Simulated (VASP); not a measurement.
# Where the states of ZnS lie

ZnS in the cubic space group F4̄3m; a = 5.375 Å. Computed with PBE-D3(BJ) in VASP (11 × 11 × 11 k-points). The cell was relaxed with PBE-D3(BJ). Zero is the top of the valence band.

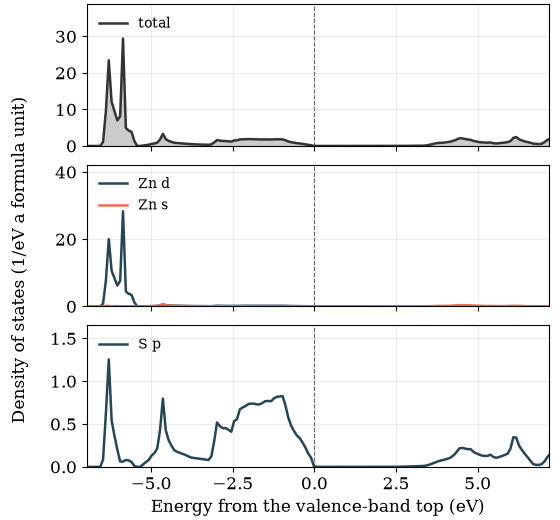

Between 0 and 2.18 eV the mesh has no states: that is the gap. The filled states reach without a break from zero down to about −5.2 eV and hold 6 electrons a formula unit; taken together they are mainly S p (about 35 %). Below them, between −6.5 and −5.5 eV, lie states for 10 electrons: mostly Zn d (about 90 %). PBE puts such filled d levels too high, by one to three eV. The run's other 2 electrons a formula unit lie deeper. PBE as a rule gives too small a gap, so the measured one is probably larger. Just above the gap the states are so sparse that the curve seems empty up to about 3.5 eV. The curves by orbital and the shares of the total count only what lies inside spheres round the atoms; the rest lies between them.

Measured cost: 28 s on 2 MPI ranks of AMD EPYC 7R43 (Zen 3), shared host (VASP, SCF and DOS, PBE+D3(BJ), ZnS, 2 atoms, k-mesh 11×11×11, cutoff 400 eV).
